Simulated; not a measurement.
# Is BP (F-43m) stable when the ions move?, part 2 of 2

How do the phonons of BP change with temperature at fixed cell?

DFT PBE, scalar-relativistic, plane waves, PAW; PAW set soft_1.

So far. Step 2 (Probe on a coarse mesh): The start is under 1.2 GPa at this level and looks like an insulator or semiconductor on this mesh. Step 4 (Tight relaxation): The residual pressure is 0.0079 GPa, small enough for phonons. The relaxed cell has a = 4.548 Å (conventional setting).

### Step 5. Sampling the crystal at temperature

Displacements are drawn from a Gaussian whose width depends on temperature, the forces on them update the Gaussian until it is self-consistent, and the free energy's curvature decides stability.

Contents of input.yaml:

```yaml
crystal:
  lattice:
    - [0.0, 2.2741055202, 2.2741055202]
    - [2.2741055202, 0.0, 2.2741055202]
    - [2.2741055202, 2.2741055202, 0.0]
  atoms:
    - { symbol: B, position: [0.0, 0.0, 0.0] }
    - { symbol: P, position: [0.25, 0.25, 0.25] }
kpoints:
  mp_grid: { grid: [6, 6, 6] }
hamiltonian:
  xc: pbe
  pseudopotentials: { kind: paw, paw: { folder: soft_1 } }
scf:
  occupations: { method: fixed }
  lower_state_search: "off"
output:
  stress: true
  eigenvalues: true
phonons:
  method: fd
  dielectric: false
  supercell: [3, 3, 3]
  temperatures: { t_max: 1000, t_step: 50 }
  qpath:
    path:
      - [[0.0, 0.0, 0.0], [-0.5, -0.5, 0.0], [-0.375, -0.375, 0.25]]
      - [[-0.375, 0.0, 0.375], [0.0, 0.0, 0.0], [0.0, 0.0, 0.5], [-0.5, -0.25, 0.25], [-0.5, -0.5, 0.0]]
    npoints: 10
  self_consistent:
    temperatures: [50.0, 200.0, 400.0, 800.0]
    max_frames: 96
    max_frequency_error: 3.0
```

Launch:

```
$ dft run input.yaml --threads 8 --pin off --max-ram 16384MiB --backend cpu --events-out ev --progress --plain --runs-dir out
```

Numbers of over 12 decimals in the logs are rounded to 6 here.

Log:

```text
[...]
Crystal: 54 atoms, lattice volume = 635.076 Å³
Basis set: ecut = 420 eV, 12339 PW (Γ), exchange–correlation on 144×144×144 points (8 copies of the dense FFT grid, shifted against one another)
Bands: 162, of which v1, the nominal top of the filled ones, is band 108 counted from 1 (107 counted from 0)
Symmetry: 648 space group operations
k-points: 3 of 8
[...]
SCF iter   1: F=—  HF=-24635.640401 eV  |F-HF|=—  |Δ(HF+E_count)|=         —  Δρ=7.38e-9  dr2=3.17e-13  ethr=1.00e-12  ⟨swp⟩=3.0  Hψ=1138  notcnv=0
[...]
SCF iter   2: F=-24635.640401 eV  HF=-24635.640401 eV  |F-HF|=1.09e-11  |Δ(HF+E_count)|=  3.64e-12  Δρ=4.03e-9  dr2=9.48e-14  ethr=1.00e-12  ⟨swp⟩=3.0  Hψ=840  notcnv=0
SCF 1 converged in 2 iterations: F = -24635.640401 eV  dr2 = 9.48e-14
[...]
Symmetry: 4 space group operations
k-points: 5 of 8
[...]
SCF iter   7: F=-24635.640341 eV  HF=-24635.640341 eV  |F-HF|=7.28e-12  |Δ(HF+E_count)|=  3.64e-12  Δρ=1.10e-8  dr2=8.48e-13  ethr=1.00e-12  ⟨swp⟩=6.2  Hψ=3078  notcnv=0
SCF 2 converged in 7 iterations: F = -24635.640341 eV  dr2 = 8.48e-13
[...]
SCF iter   7: F=-24635.640332 eV  HF=-24635.640332 eV  |F-HF|=3.64e-12  |Δ(HF+E_count)|=  7.28e-12  Δρ=1.30e-8  dr2=1.17e-12  ethr=1.00e-12  ⟨swp⟩=6.4  Hψ=3147  notcnv=0
SCF 3 converged in 7 iterations: F = -24635.640332 eV  dr2 = 1.17e-12
[...]
── the supercell at rest and the probe, ahead of the frames of phonons at temperature ──
Symmetry: 1 space group operations
k-points: 8
[...]
SCF iter   1: F=—  HF=-24654.561667 eV  |F-HF|=—  |Δ(HF+E_count)|=         —  Δρ=9.09e-2  dr2=5.91e1  ethr=3.10e-3  ⟨swp⟩=5.9  Hψ=4590  notcnv=0  defer=390
[...]
SCF iter   9: F=-24635.640401 eV  HF=-24635.640401 eV  |F-HF|=7.28e-11  |Δ(HF+E_count)|=   2.47e-8  Δρ=3.07e-7  dr2=9.54e-10  ethr=2.50e-12  ⟨swp⟩=5.0  Hψ=3989  notcnv=0
SCF 1 converged in 9 iterations: F = -24635.640401 eV  dr2 = 9.54e-10
[...]
SCF iter   1: F=—  HF=-24654.551839 eV  |F-HF|=—  |Δ(HF+E_count)|=         —  Δρ=9.09e-2  dr2=5.91e1  ethr=3.10e-3  ⟨swp⟩=5.9  Hψ=4590  notcnv=0  defer=390
[...]
SCF iter   9: F=-24635.627216 eV  HF=-24635.627216 eV  |F-HF|=4.87e-10  |Δ(HF+E_count)|=   2.56e-8  Δρ=3.68e-7  dr2=1.47e-9  ethr=2.50e-12  ⟨swp⟩=5.0  Hψ=4121  notcnv=0
SCF 2 converged in 9 iterations: F = -24635.627216 eV  dr2 = 1.47e-9
[...]
── population 1 of phonons at temperature: 8 frames at 800 K, the first ──
── frame 1/8 of population 1 ──
SCF iter   1: F=—  HF=-24648.569780 eV  |F-HF|=—  |Δ(HF+E_count)|=         —  Δρ=9.11e-2  dr2=5.97e1  ethr=3.10e-3  ⟨swp⟩=5.9  Hψ=4588  notcnv=0  defer=397
[...]
SCF iter  10: F=-24629.614140 eV  HF=-24629.614140 eV  |F-HF|=2.26e-10  |Δ(HF+E_count)|=   7.09e-9  Δρ=4.26e-7  dr2=1.62e-9  ethr=2.50e-12  ⟨swp⟩=5.0  Hψ=4118  notcnv=0
SCF 1 converged in 10 iterations: F = -24629.614140 eV  dr2 = 1.62e-9
[...]
── frame 2/8 of population 1 ──
SCF iter   1: F=—  HF=-24648.516390 eV  |F-HF|=—  |Δ(HF+E_count)|=         —  Δρ=9.11e-2  dr2=5.97e1  ethr=3.10e-3  ⟨swp⟩=5.9  Hψ=4577  notcnv=0  defer=404
[...]
SCF iter  10: F=-24629.556134 eV  HF=-24629.556134 eV  |F-HF|=1.78e-10  |Δ(HF+E_count)|=   5.66e-9  Δρ=4.04e-7  dr2=1.40e-9  ethr=2.50e-12  ⟨swp⟩=5.0  Hψ=4058  notcnv=0
SCF 1 converged in 10 iterations: F = -24629.556134 eV  dr2 = 1.40e-9
[...]
── frame 3/8 of population 1 ──
SCF iter   1: F=—  HF=-24649.481062 eV  |F-HF|=—  |Δ(HF+E_count)|=         —  Δρ=9.13e-2  dr2=6.01e1  ethr=3.10e-3  ⟨swp⟩=5.9  Hψ=4585  notcnv=0  defer=395
[...]
SCF iter  10: F=-24630.376948 eV  HF=-24630.376948 eV  |F-HF|=1.96e-10  |Δ(HF+E_count)|=   7.53e-9  Δρ=4.24e-7  dr2=1.50e-9  ethr=2.50e-12  ⟨swp⟩=5.0  Hψ=4075  notcnv=0
SCF 1 converged in 10 iterations: F = -24630.376948 eV  dr2 = 1.50e-9
[...]
── frame 4/8 of population 1 ──
SCF iter   1: F=—  HF=-24649.327136 eV  |F-HF|=—  |Δ(HF+E_count)|=         —  Δρ=9.14e-2  dr2=6.03e1  ethr=3.10e-3  ⟨swp⟩=5.9  Hψ=4588  notcnv=0  defer=397
[...]
SCF iter   2: F=—  HF=-24633.336712 eV  |F-HF|=—  |Δ(HF+E_count)|=    1.60e1  Δρ=4.13e-2  dr2=1.06e1  ethr=3.10e-3  ⟨swp⟩=3.0  Hψ=2294  notcnv=0  defer=403
[...]
719.94      722.14 ±  0.08      716.36 ±  0.21
           793.87      793.39 ±  0.10      788.88 ±  0.38
      q 0.0000 0.3333 0.6667, and 11 like it
           294.49      290.70 ±  0.08      290.52 ±  0.09
           421.58      417.85 ±  0.07      417.49 ±  0.07
           441.59      442.04 ±  0.13      439.99 ±  0.36
           671.67      673.66 ±  0.17      668.63 ±  0.27
           713.70      716.43 ±  0.12      710.61 ±  0.14
           778.37      779.16 ±  0.21      774.28 ±  0.23
  at 400 K
    the largest error of a frequency is 0.03 times what was asked for; the fitted model misses 0.9 % of the forces, every mode counted alike and far frames for less, of frames that it was not fitted to; the frames count as 9.7 of this Gaussian
[...]
204.87      201.72 ±  0.04      201.50 ±  0.05
           204.87      201.72 ±  0.04      201.50 ±  0.05
           427.42      427.79 ±  0.18      425.36 ±  0.23
           764.19      764.03 ±  0.16      755.25 ±  0.16
           764.19      764.03 ±  0.16      755.25 ±  0.16
           773.64      771.99 ±  0.21      764.84 ±  0.24
      q 0.0000 0.3333 0.3333, and 5 like it
           280.33      276.65 ±  0.10      276.16 ±  0.09
           280.33      276.65 ±  0.10      276.16 ±  0.09
           447.25      446.04 ±  0.27      443.97 ±  0.27
           719.94      721.45 ±  0.12      712.45 ±  0.14
           719.94      721.45 ±  0.12      712.45 ±  0.14
           793.87      792.18 ±  0.19      785.14 ±  0.38
      q 0.0000 0.3333 0.6667, and 11 like it
           294.49      290.02 ±  0.11      289.71 ±  0.10
[...]
at 800 K
[...]
the ions' mean positions are those at rest
[...]
pressure 2.6894 ± 0.0113 GPa; at rest 0.1359, so that the ions' motion makes +2.5535
[...]
nothing is told beyond the Gaussian: the rings are not walked yet
[...]
q 0.0000 0.0000 0.0000
[...]
q 0.0000 0.0000 0.3333, and 7 like it
[...]
q 0.0000 0.3333 0.3333, and 5 like it
[...]
q 0.0000 0.3333 0.6667, and 11 like it
[...]
--- Phonons: 2 displaced members + reference (amplitude 0.0025 Å, Σ member SCF iterations 14) ---
  symmetry images taken by strict's conditions (phonons.symmetry_images: auto; settled by no image being taken that strict refuses)
  ASR residual: 1.955e-4 → 0.000e0 eV/Å²; symmetrization residual: 1.010e-4 eV/Å²
  largest component of a force at the reference: 9.7e-17 eV/Å
  ASR residual per site (eV/Å²): 1.95e-4 1.60e-5
  Γ frequencies (cm⁻¹): 0.00 0.00 0.00 801.65 801.65 801.65
  density of states and harmonic sums: on the 3×3×3 q-mesh (no non-analytic term)
  zero-point energy: 0.199351 eV/cell   skipped modes (ω ≤ 0): 3   left out of the sums: 1.85e-2 of the cell's modes: C_V's classical limit lies that fraction below 3 k_B per atom; for a crystal, a wire or a layer, F and S can be off by more, and a phonons.interpolated_qmesh denser along its periods is the remedy for the sampling
--- Phonons at temperature: the self-consistent harmonic approximation ---
  40 frames of 54 atoms (3×3×3 cells), in populations of 8, 8 at 800 K and 8 at 400 K and 8 at 200 K and 8 at 50 K: nothing lacks frames
  at 50 K
[...]
the ions' mean positions are those at rest
[...]
pressure 1.5090 ± 0.0061 GPa; at rest 0.1359, so that the ions' motion makes +1.3731
[...]
beyond the Gaussian, in the hollow that it stands in and those that the ions reach from there, by exact statistics on the surface that is fitted to the frames (rings of 48 beads):
      free energy -0.000224 ± 0.000040 eV a cell
      leaving out a pair of frames, or group of many, changes the fitted energy by up to 0.01 k_B T, T the rings' temperature (one standard deviation); of these ± those of the frequencies lack the bias that few frames leave, and those of the mean squares the mean places' part of it
      pressure -0.0006 ± 0.0010 GPa; with it, by the rings' own mean, 1.5084 ± 0.0059, so that the ions' motion makes +1.3725: by the supercell's own 159 modes alone, as the Gaussian's
      mean square displacement, over the three axes, of site 0 from 0, B, the most changed: 0.00786 ± 0.00001 Å², of which +0.00003 beyond the Gaussian's
      softest frequency by how far the rings' centres move (above zero always: no sign of whether the crystal stands): 202.25 ± 0.05 cm⁻¹ at q 0.3333 0.0000 0.0000
[...]
q 0.0000 0.0000 0.0000
[...]
q 0.0000 0.0000 0.3333, and 7 like it
[...]
q 0.0000 0.3333 0.3333, and 5 like it
[...]
q 0.0000 0.3333 0.6667, and 11 like it
[...]
at 200 K
[...]
the ions' mean positions are those at rest
[...]
pressure 1.5385 ± 0.0062 GPa; at rest 0.1359, so that the ions' motion makes +1.4027
[...]
free energy -0.000252 ± 0.000046 eV a cell
[...]
pressure +0.0005 ± 0.0014 GPa; with it, by the rings' own mean, 1.5390 ± 0.0061, so that the ions' motion makes +1.4031: by the supercell's own 159 modes alone, as the Gaussian's
[...]
q 0.0000 0.0000 0.0000
[...]
q 0.0000 0.0000 0.3333, and 7 like it
[...]
q 0.0000 0.3333 0.3333, and 5 like it
[...]
q 0.0000 0.3333 0.6667, and 11 like it
[...]
at 400 K
[...]
the ions' mean positions are those at rest
[...]
pressure 1.7936 ± 0.0038 GPa; at rest 0.1359, so that the ions' motion makes +1.6578
[...]
free energy -0.000538 ± 0.000055 eV a cell
[...]
q 0.0000 0.0000 0.0000
[...]
q 0.0000 0.0000 0.3333, and 7 like it
[...]
q 0.0000 0.3333 0.3333, and 5 like it
[...]
q 0.0000 0.3333 0.6667, and 11 like it
[...]
at 800 K
[...]
the ions' mean positions are those at rest
[...]
pressure 2.6894 ± 0.0113 GPa; at rest 0.1359, so that the ions' motion makes +2.5535
[...]
free energy -0.002035 ± 0.000074 eV a cell
[...]
q 0.0000 0.0000 0.0000
[...]
q 0.0000 0.0000 0.3333, and 7 like it
[...]
q 0.0000 0.3333 0.3333, and 5 like it
[...]
719.94      721.22 ±  0.39      704.00 ±  0.43
           793.87      790.14 ±  0.34      776.75 ±  0.54
      q 0.0000 0.3333 0.6667, and 11 like it
           294.49      287.19 ±  0.20      286.57 ±  0.20
           421.58      413.72 ±  0.26      412.61 ±  0.25
           441.59      441.62 ±  0.29      435.28 ±  0.37
           671.67      673.48 ±  0.35      658.65 ±  0.39
           713.70      715.87 ±  0.26      698.53 ±  0.32
           778.37      776.10 ±  0.23      761.46 ±  0.26
```

Wall time 12 min (8 threads of Arm Neoverse V1, shared host); peak memory 3.9 GiB.

This step gave:

```
point group                     : -43m
frames solved                   : 40
pressure of the lattice at rest : 0.1358 GPa
```

50 K; each column in its own order of rank; one wavevector of each set of like ones; translations left out; no LO-TO term. Modes at 50K, by row:

```tsv
q1	q2	q3	rank	harmonic (cm⁻¹)	gaussian (cm⁻¹)	gaussian error (cm⁻¹)	hessian (cm⁻¹)	hessian error (cm⁻¹)	path integral (cm⁻¹)	path integral error (cm⁻¹)
0	0	0	1	801.6	801.5	0.2	796.5	0.3	796.3	1.2
0	0	0	2	801.6	801.5	0.2	796.5	0.3	796.3	1.2
0	0	0	3	801.6	801.5	0.2	796.5	0.3	796.3	1.2
0	0	0.3333	1	204.9	202.4	0.1	202.3	0	202.2	0.1
0	0	0.3333	2	204.9	202.4	0.1	202.3	0	202.2	0.1
0	0	0.3333	3	427.4	428.2	0.1	426.9	0.3	426.9	0.2
0	0	0.3333	4	764.2	765.5	0.1	760.5	0.4	760.4	0.6
0	0	0.3333	5	764.2	765.5	0.1	760.5	0.4	760.4	0.6
0	0	0.3333	6	773.6	773.7	0.1	769.5	0.3	769.8	0.6
0	0.3333	0.3333	1	280.3	277.4	0.1	277.2	0.1	277.2	0.1
0	0.3333	0.3333	2	280.3	277.4	0.1	277.2	0.1	277.2	0.1
0	0.3333	0.3333	3	447.3	447	0.2	445.8	0.4	445.7	0.2
0	0.3333	0.3333	4	719.9	722.6	0.1	717.4	0.3	717.2	0.6
0	0.3333	0.3333	5	719.9	722.6	0.1	717.4	0.3	717.2	0.6
0	0.3333	0.3333	6	793.9	793.8	0.2	789.8	0.4	789.3	0.5
0	0.3333	0.6667	1	294.5	290.9	0.1	290.7	0.1	290.7	0.1
0	0.3333	0.6667	2	421.6	418.1	0.1	417.8	0.1	417.8	0.1
0	0.3333	0.6667	3	441.6	442.5	0.1	440.7	0.4	440.6	0.2
0	0.3333	0.6667	4	671.7	674	0.1	669.5	0.3	669.1	0.4
0	0.3333	0.6667	5	713.7	716.9	0.1	711.6	0.2	711.7	0.7
0	0.3333	0.6667	6	778.4	779.7	0.1	775.3	0.4	775	0.5
```

200 K; each column in its own order of rank; one wavevector of each set of like ones; translations left out; no LO-TO term. Modes at 200K, by row:

```tsv
q1	q2	q3	rank	harmonic (cm⁻¹)	gaussian (cm⁻¹)	gaussian error (cm⁻¹)	hessian (cm⁻¹)	hessian error (cm⁻¹)	path integral (cm⁻¹)	path integral error (cm⁻¹)
0	0	0	1	801.6	801.1	0.2	795.4	0.2	795.9	1.2
0	0	0	2	801.6	801.1	0.2	795.4	0.2	795.9	1.2
0	0	0	3	801.6	801.1	0.2	795.4	0.2	795.9	1.2
0	0	0.3333	1	204.9	202.2	0.1	202.1	0.1	202.1	0.1
0	0	0.3333	2	204.9	202.2	0.1	202.1	0.1	202.1	0.1
0	0	0.3333	3	427.4	428.1	0.1	426.6	0.1	426.7	0.2
0	0	0.3333	4	764.2	765	0.1	759.3	0.2	759.5	0.8
0	0	0.3333	5	764.2	765	0.1	759.3	0.2	759.5	0.8
0	0	0.3333	6	773.6	773.3	0.1	768.7	0.1	768.9	0.6
0	0.3333	0.3333	1	280.3	277.3	0.2	277	0.2	277	0.2
0	0.3333	0.3333	2	280.3	277.3	0.2	277	0.2	277	0.2
0	0.3333	0.3333	3	447.3	446.5	0.2	445.2	0.3	445.2	0.3
0	0.3333	0.3333	4	719.9	722.1	0.1	716.4	0.2	716.6	0.7
0	0.3333	0.3333	5	719.9	722.1	0.1	716.4	0.2	716.6	0.7
0	0.3333	0.3333	6	793.9	793.4	0.1	788.9	0.4	788.9	0.7
0	0.3333	0.6667	1	294.5	290.7	0.1	290.5	0.1	290.5	0.1
0	0.3333	0.6667	2	421.6	417.9	0.1	417.5	0.1	417.4	0.1
0	0.3333	0.6667	3	441.6	442	0.1	440	0.4	440.1	0.2
0	0.3333	0.6667	4	671.7	673.7	0.2	668.6	0.3	668.6	0.6
0	0.3333	0.6667	5	713.7	716.4	0.1	710.6	0.1	711	0.9
0	0.3333	0.6667	6	778.4	779.2	0.2	774.3	0.2	774.4	0.7
```

400 K; each column in its own order of rank; one wavevector of each set of like ones; translations left out; no LO-TO term. Modes at 400K, by row:

```tsv
q1	q2	q3	rank	harmonic (cm⁻¹)	gaussian (cm⁻¹)	gaussian error (cm⁻¹)	hessian (cm⁻¹)	hessian error (cm⁻¹)	path integral (cm⁻¹)	path integral error (cm⁻¹)
0	0	0	1	801.6	800.4	0.5	791.6	0.5	791.7	1.2
0	0	0	2	801.6	800.4	0.5	791.6	0.5	791.7	1.2
0	0	0	3	801.6	800.4	0.5	791.6	0.5	791.7	1.2
0	0	0.3333	1	204.9	201.7	0	201.5	0	201.5	0.1
0	0	0.3333	2	204.9	201.7	0	201.5	0	201.5	0.1
0	0	0.3333	3	427.4	427.8	0.2	425.4	0.2	425.6	0.4
0	0	0.3333	4	764.2	764	0.2	755.2	0.2	754.8	0.8
0	0	0.3333	5	764.2	764	0.2	755.2	0.2	754.8	0.8
0	0	0.3333	6	773.6	772	0.2	764.8	0.2	764.3	0.8
0	0.3333	0.3333	1	280.3	276.7	0.1	276.2	0.1	276.2	0.1
0	0.3333	0.3333	2	280.3	276.7	0.1	276.2	0.1	276.2	0.1
0	0.3333	0.3333	3	447.3	446	0.3	444	0.3	444.1	0.4
0	0.3333	0.3333	4	719.9	721.4	0.1	712.5	0.1	712.2	0.7
0	0.3333	0.3333	5	719.9	721.4	0.1	712.5	0.1	712.2	0.7
0	0.3333	0.3333	6	793.9	792.2	0.2	785.1	0.4	785.2	0.7
0	0.3333	0.6667	1	294.5	290	0.1	289.7	0.1	289.6	0.1
0	0.3333	0.6667	2	421.6	417.1	0.1	416.5	0.1	416.7	0.2
0	0.3333	0.6667	3	441.6	441.8	0.1	438.5	0.2	438.4	0.3
0	0.3333	0.6667	4	671.7	673	0.1	665.2	0.1	664.9	0.7
0	0.3333	0.6667	5	713.7	716	0.2	706.9	0.3	706.7	0.8
0	0.3333	0.6667	6	778.4	778.1	0.2	770.4	0.2	770.5	1.1
```

800 K; each column in its own order of rank; one wavevector of each set of like ones; translations left out; no LO-TO term. Modes at 800K, by row:

```tsv
q1	q2	q3	rank	harmonic (cm⁻¹)	gaussian (cm⁻¹)	gaussian error (cm⁻¹)	hessian (cm⁻¹)	hessian error (cm⁻¹)	path integral (cm⁻¹)	path integral error (cm⁻¹)
0	0	0	1	801.6	797.4	0.4	780.5	1.3	781.7	2.5
0	0	0	2	801.6	797.4	0.4	780.5	1.3	781.7	2.5
0	0	0	3	801.6	797.4	0.4	780.5	1.3	781.7	2.5
0	0	0.3333	1	204.9	199.9	0.1	199.5	0.1	199.4	0.2
0	0	0.3333	2	204.9	199.9	0.1	199.5	0.1	199.4	0.2
0	0	0.3333	3	427.4	427.4	0.3	422.7	0.3	422.3	0.4
0	0	0.3333	4	764.2	762.9	0.2	746	0.2	745	1
0	0	0.3333	5	764.2	762.9	0.2	746	0.2	745	1
0	0	0.3333	6	773.6	769.7	0.3	756	0.8	755.6	1.5
0	0.3333	0.3333	1	280.3	274.3	0.2	273.4	0.2	273.2	0.2
0	0.3333	0.3333	2	280.3	274.3	0.2	273.4	0.2	273.2	0.2
0	0.3333	0.3333	3	447.3	444.9	0.3	440.9	0.4	440.7	0.5
0	0.3333	0.3333	4	719.9	721.2	0.4	704	0.4	702.5	1.1
0	0.3333	0.3333	5	719.9	721.2	0.4	704	0.4	702.5	1.1
0	0.3333	0.3333	6	793.9	790.1	0.3	776.8	0.5	776.6	1.3
0	0.3333	0.6667	1	294.5	287.2	0.2	286.6	0.2	286.4	0.2
0	0.3333	0.6667	2	421.6	413.7	0.3	412.6	0.3	412.3	0.3
0	0.3333	0.6667	3	441.6	441.6	0.3	435.3	0.4	434.7	0.3
0	0.3333	0.6667	4	671.7	673.5	0.4	658.6	0.4	658.1	1.1
0	0.3333	0.6667	5	713.7	715.9	0.3	698.5	0.3	697.3	1
0	0.3333	0.6667	6	778.4	776.1	0.2	761.5	0.3	760	0.8
```

By temperature, by row:

```tsv
T (K)	verdict	pressure (GPa)	error (GPa)	vibrational free energy (eV/cell)	entropy (J/mol-cell/K)	free energy beyond the Gaussian (eV/cell)	mean-square displacement of the first B, sum over three axes, rings (Å²)	rings doubtful
50	stable	1.509	0.0061	0.1993	0.12	-2.24e-4	0.007861	false
200	stable	1.539	0.0062	0.1931	9.784	-2.52e-4	0.008883	false
400	stable	1.794	0.0038	0.1532	28.61	-5.38e-4	0.01209	false
800	stable	2.689	0.011	-0.02887	57.05	-0.00203	0.02096	false
```

The lowest frequency on the supercell's wavevectors (translations apart) by temperature:

```tsv
temperature (K)	harmonic (cm⁻¹)	gaussian (cm⁻¹)	hessian (cm⁻¹)	path integral (cm⁻¹)
50	205	202	202	202
200	205	202	202	202
400	205	202	202	202
800	205	200	200	199
```

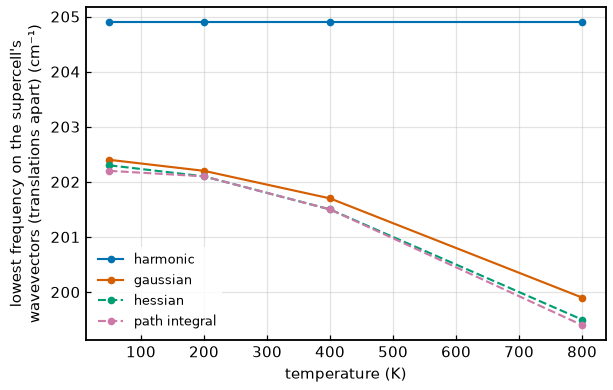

Lowest frequency on the supercell's wavevectors (translations apart) against temperature.

Free-energy Hessian at 800 K, interpolated by phonopy, no LO-TO term. Phonon branches along the path, in cm⁻¹:

```tsv
point	branch 1	branch 2	branch 3	branch 4	branch 5	branch 6
Γ	0	0	0	780	780	780
X	302	302	514	674	674	763
U	295	390	464	657	688	761
jump to K	295	390	464	657	688	761
Γ	0	0	0	780	780	780
L	218	218	495	736	736	738
W	343	391	440	663	678	756
X	302	302	514	674	674	763
```

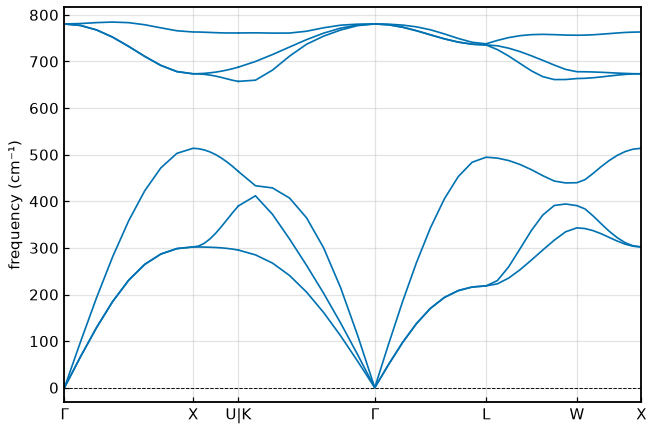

Phonon branches along the path.

The lowest frequency on the supercell's wavevectors (translations apart) is 205 cm⁻¹ at 200 K (harmonic); 202 cm⁻¹ at 200 K (gaussian); 202 cm⁻¹ at 200 K (hessian). On this path the spectrum ends at 785 cm⁻¹ (between Γ and X).

### Step 6. Summary of results

| Property | Result |
| --- | --- |
| 50 K | stable; softest mode 202 cm⁻¹ (harmonic 205); pressure 1.51 GPa |
| 200 K | stable; softest mode 202 cm⁻¹ (harmonic 205); pressure 1.54 GPa |
| 400 K | stable; softest mode 202 cm⁻¹ (harmonic 205); pressure 1.79 GPa |
| 800 K | stable; softest mode 200 cm⁻¹ (harmonic 205); pressure 2.69 GPa |

What this shows: At fixed cell BP is judged stable at 50 K, stable at 200 K, stable at 400 K and stable at 800 K. The crystal is harmonically stable on these wavevectors; at fixed cell its lowest frequency is 205 cm⁻¹ in the harmonic picture and 200 cm⁻¹ from the free energy at 800 K. At 800 K the largest relative shift among harmonically stable modes above 20 cm⁻¹ that exceeds three times its error is at q = (0, 0.3333, 0.6667): 294 cm⁻¹ becomes 287 ± 0.2 cm⁻¹, matching modes by rank. The pressure column includes 0.14 GPa of the lattice at rest on the supercell's coarser k-mesh; in the Gaussian the ions' motion adds +2.55 GPa at 800 K, from the supercell's own modes alone. The cell is held fixed, the 54-atom supercell samples only its own wavevectors, and LO–TO splitting and linewidths are not included; the verdicts are statistical.

[Logs are printed without paths, hosts, clocks, repeated set-up lines and the standing remarks that a program may print on its own settings, such as how far it seeks lower states.]

[Hosts, paths, dates, database ids (printed as entryN), source tags and the programs' standing remarks are cut or masked in the printed files.]

[A step with changed settings may run another functional than the one named; its input shows which.]
